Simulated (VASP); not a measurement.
## Shielding tensors and field gradients of CaBr2

What are the shielding tensors of CaBr2? The cell is of the rutile type, one of the forms listed for this formula. The start is a computed cell from the Materials Project.

Method: LDA; plane waves and PAW (Br, Ca_sv), in the first sound run; inputs show where later runs differ, in VASP 6.6.1.

## Step 1: Starting point

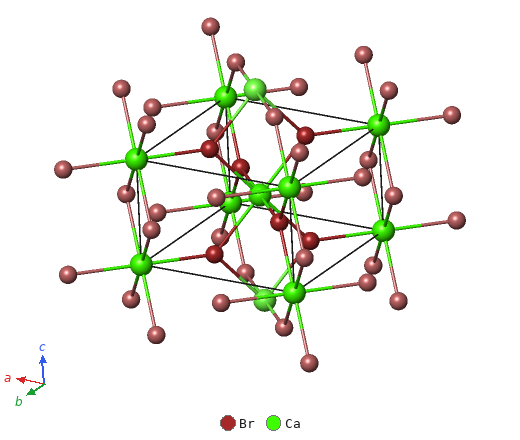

The starting structure, seen from a free direction (bromine red, calcium green). Some periodic images of atoms are drawn too.

As a file:

```cif
data_structure
_symmetry_space_group_name_H-M 'P4_2/mnm'
_symmetry_Int_Tables_number 136
_cell_length_a 6.8081
_cell_length_b 6.8081
_cell_length_c 4.3799
_cell_angle_alpha 90.000
_cell_angle_beta 90.000
_cell_angle_gamma 90.000
_cell_volume 203.01
loop_
_atom_site_label
_atom_site_type_symbol
_atom_site_symmetry_multiplicity
_atom_site_Wyckoff_symbol
_atom_site_fract_x
_atom_site_fract_y
_atom_site_fract_z
_atom_site_occupancy
Br1 Br 4 f 0.19772 0.80228 0.50000 1
Ca1 Ca 2 a 0.50000 0.50000 0.50000 1
```

## Step 2: Ground state

A ground-state run shows first whether the cell has a gap, which the response steps need; its size sets how fine their mesh has to be.

Input file INCAR:

```
SYSTEM = CaBr2
PREC = Accurate
ENCUT = 400
EDIFF = 1E-07
NELM = 100
ISMEAR = 0
SIGMA = 0.01
LREAL = .FALSE.
ALGO = Normal
GGA = CA
NBANDS = 30
LORBIT = 11
LWAVE = .FALSE.
LCHARG = .FALSE.
KPAR = 4
```

Input file POSCAR:

```
CaBr2
1.0
    6.8081247400      0.0000000000      0.0000000000
    0.0000000000      6.8081247400      0.0000000000
    0.0000000000      0.0000000000      4.3798669300
Br Ca
4 2
Direct
    0.1977190200      0.8022809800      0.5000000000
    0.3022809800      0.3022809800      0.0000000000
    0.6977190200      0.6977190200      0.0000000000
    0.8022809800      0.1977190200      0.5000000000
    0.5000000000      0.5000000000      0.5000000000
    0.0000000000      0.0000000000      0.0000000000
```

Input file KPOINTS:

```
Automatic mesh
0
Gamma
3 3 4
0 0 0
```

The projector-augmented-wave data sets are Br and Ca_sv (PBE family, release 64).

Run with:

```console
$ mpirun -np 4 vasp_std
```

The log of the run:

```text
[banner, memory and clock lines left out]
running    4 mpi-ranks, on    1 nodes
 distrk:  each k-point on    1 cores,    4 groups
 distr:  one band on    1 cores,    1 groups

 POSCAR found type information on POSCAR BrCa
 POSCAR found :  2 types and       6 ions
|                                                                             |
|               ----> ADVICE to this user running VASP <----                  |
|                                                                             |
|     You enforced a specific xc type in the INCAR file but a different       |
|     [... a line on the potential file left out ...]
|     I HOPE YOU KNOW WHAT YOU ARE DOING!                                     |
|                                                                             |

 LDA part: xc-table for (Slater(with rela. corr.)+CA(PZ))
 , standard interpolation
 POSCAR, INCAR and KPOINTS ok, starting setup
 FFT: planning ... GRIDC
 FFT: planning ... GRID_SOFT
 FFT: planning ... GRID
 WAVECAR not read
 entering main loop
       N       E                     dE             d eps       ncg     rms          rms(c)
DAV:   1     0.373532234341E+03    0.37353E+03   -0.18698E+04   548   0.115E+03
DAV:   2     0.506169852575E+01   -0.36847E+03   -0.35912E+03   698   0.308E+02
DAV:   3    -0.242906363587E+02   -0.29352E+02   -0.29241E+02   780   0.806E+01
DAV:   4    -0.255197800108E+02   -0.12291E+01   -0.12260E+01   880   0.156E+01
DAV:   5    -0.255645119045E+02   -0.44732E-01   -0.44718E-01   788   0.205E+00    0.595E+00
DAV:   6    -0.253167159868E+02    0.24780E+00   -0.55838E-01   658   0.295E+00    0.346E+00
DAV:   7    -0.252817528826E+02    0.34963E-01   -0.30010E-01   738   0.247E+00    0.781E-01
DAV:   8    -0.252809314375E+02    0.82145E-03   -0.32869E-02   738   0.812E-01    0.132E-01
DAV:   9    -0.252813159580E+02   -0.38452E-03   -0.20446E-03   864   0.187E-01    0.720E-02
DAV:  10    -0.252814020568E+02   -0.86099E-04   -0.18033E-04   730   0.631E-02    0.131E-02
DAV:  11    -0.252814038029E+02   -0.17460E-05   -0.14367E-05   856   0.196E-02    0.723E-03
DAV:  12    -0.252814041224E+02   -0.31957E-06   -0.11351E-06   666   0.488E-03    0.262E-03
DAV:  13    -0.252814041790E+02   -0.56595E-07   -0.45609E-07   576   0.324E-03
   1 F= -.25281404E+02 E0= -.25281404E+02  d E =-.101996E-21
```

The job ended after 23 s (4 MPI ranks of AMD EPYC 7R43, shared host; peak memory 0.7 GiB).

Lines that name or quote the potential files are left out of all logs, and their timing lines are given in words.

From OUTCAR (step 2):

```text
ion  position               nearest neighbor table
   1  0.198  0.802  0.500-   6 2.90   6 2.90   5 2.91
   2  0.302  0.302  0.000-   5 2.90   5 2.90   6 2.91
   3  0.698  0.698  0.000-   5 2.90   5 2.90   6 2.91
   4  0.802  0.198  0.500-   6 2.90   6 2.90   5 2.91
   5  0.500  0.500  0.500-   2 2.90   3 2.90   2 2.90   3 2.90   1 2.91   4 2.91
   6  0.000  0.000  0.000-   1 2.90   4 2.90   1 2.90   4 2.90   3 2.91   2 2.91

  LATTYP: Found a simple tetragonal cell.
 ALAT       =     6.8081247400
 C/A-ratio  =     0.6433294185

 Subroutine GETGRP returns: Found 16 space group operations
 (whereof  8 operations were pure point group operations)

The static configuration has the point symmetry D_2h.
 The point group associated with its full space group is D_4h.

 Found      9 irreducible k-points:

   k-points           NKPTS =      9   k-points in BZ     NKDIM =      9   number of bands    NBANDS=     30

   dimension x,y,z NGX =    48 NGY =   48 NGZ =   30
   dimension x,y,z NGXF=    96 NGYF=   96 NGZF=   60

   ENCUT  =  400.0 eV  29.40 Ry    5.42 a.u.  11.10 11.10  7.14*2*pi/ulx,y,z

   NELECT =      48.0000    total number of electrons

 k-points in reciprocal lattice and weights: Automatic mesh
   0.00000000  0.00000000  0.00000000       0.028
   0.33333333  0.00000000  0.00000000       0.111
   0.33333333  0.33333333  0.00000000       0.111
   0.00000000  0.00000000  0.25000000       0.056
   0.33333333  0.00000000  0.25000000       0.222
   0.33333333  0.33333333  0.25000000       0.222
   0.00000000  0.00000000  0.50000000       0.028
   0.33333333  0.00000000  0.50000000       0.111
   0.33333333  0.33333333  0.50000000       0.111

 average (electrostatic) potential at core
       1 -64.3970       2 -64.3970       3 -64.3970       4 -64.3970       5 -48.4355
       6 -48.4355

 E-fermi :  -0.6640

 k-point     1 :       0.0000    0.0000    0.0000
  band No.  band energies     occupation
    ...
     20      -2.0219      2.00000
     21      -1.2438      2.00000
     22      -0.9986      2.00000
     23      -0.9986      2.00000
     24      -0.7287      2.00000
     25       3.4317      0.00000
     26       3.4670      0.00000
     27       3.9369      0.00000
     28       4.3870      0.00000
     29       4.4199      0.00000
    ...

 k-point     2 :       0.3333    0.0000    0.0000
  band No.  band energies     occupation
    ...
     20      -1.7838      2.00000
     21      -1.6559      2.00000
     22      -1.4291      2.00000
     23      -1.1100      2.00000
     24      -0.9456      2.00000
     25       3.7319      0.00000
     26       3.8903      0.00000
     27       4.3601      0.00000
     28       4.5701      0.00000
     29       4.6237      0.00000
    ...

 k-point     3 :       0.3333    0.3333    0.0000
  band No.  band energies     occupation
    ...
     20      -1.7282      2.00000
     21      -1.6231      2.00000
     22      -1.5394      2.00000
     23      -1.3269      2.00000
     24      -1.1198      2.00000
     25       3.7290      0.00000
     26       3.9119      0.00000
     27       4.4451      0.00000
     28       4.4618      0.00000
     29       4.6111      0.00000
    ...

  Total       -2.8505604     -2.8505604     -3.2783563      0.0000000      0.0000000      0.0000000
  in kB      -22.4970151    -22.4970151    -25.8732394      0.0000000      0.0000000      0.0000000
  external PRESSURE =     -23.6224232 kB  Pullay stress =       0.0000000 kB

  energy-cutoff  :      400.00
  volume of cell :      203.01
      direct lattice vectors                 reciprocal lattice vectors
     6.808124740  0.000000000  0.000000000     0.146883325  0.000000000  0.000000000
     0.000000000  6.808124740  0.000000000     0.000000000  0.146883325  0.000000000
     0.000000000  0.000000000  4.379866930     0.000000000  0.000000000  0.228317439

 POSITION                                       TOTAL-FORCE (eV/Angst)
 -----------------------------------------------------------------------------------
      1.34610      5.46203      2.18993        -0.051673      0.051673      0.000000
      2.05797      2.05797      0.00000         0.051673      0.051673      0.000000
      4.75016      4.75016      0.00000        -0.051673     -0.051673     -0.000000
      5.46203      1.34610      2.18993         0.051673     -0.051673     -0.000000
      3.40406      3.40406      2.18993         0.000000      0.000000      0.000000
      0.00000      0.00000      0.00000         0.000000      0.000000      0.000000
 -----------------------------------------------------------------------------------
    total drift:                                0.000000     -0.000000      0.000000

  FREE ENERGIE OF THE ION-ELECTRON SYSTEM (eV)
  ---------------------------------------------------
  free  energy   TOTEN  =       -25.2814041790 eV

  energy  without entropy=      -25.2814041790  energy(sigma->0) =      -25.28140418

 total charge
# of ion       s       p       d       tot
------------------------------------------
    1        1.593   3.267   0.004   4.864
    2        1.593   3.267   0.004   4.864
    3        1.593   3.267   0.004   4.864
    4        1.593   3.267   0.004   4.864
    5        2.027   5.840   0.216   8.083
    6        2.027   5.840   0.216   8.083
--------------------------------------------------
tot         10.427  24.747   0.447  35.620

[... 3 further parts left out ...]
```

The gap is read on the k-mesh alone, so it is an upper bound where the band edges lie off the mesh. The PAW data sets were made with PBE, though LDA sets exist; this is a small mismatch.

A gap read on the k-mesh alone can miss the band edges.

This step gave:

```yaml
free_energy_toten: -25.28 eV
fermi_energy: -0.664 eV
pressure: -2.362 GPa
gap_on_the_k_mesh: 4.160 eV
least_direct_gap_on_the_k_mesh: 4.160 eV
```

The cell has a gap of 4.16 eV on this mesh and a pressure of -2.4 GPa, which holds the misfit of the given cell and coordinates with this functional, and any error of cutoff, mesh and data sets. Spin-orbit coupling is left out, which can shift or reorder these edges. Forces of up to 0.073 eV/Å remain in these settings, with PBE data sets under LDA.

(Part 1 of 3 ends here.)

[Lines on the potential files, build, host, timing and source positions are cut from VASP's logs without a mark.]

[Logs are printed without paths, hosts, clocks, repeated set-up lines and the standing remarks that a program may print on its own settings, such as how far it seeks lower states.]

[Hosts, paths, dates, database ids (printed as entryN), source tags and the programs' standing remarks are cut or masked in the printed files.]
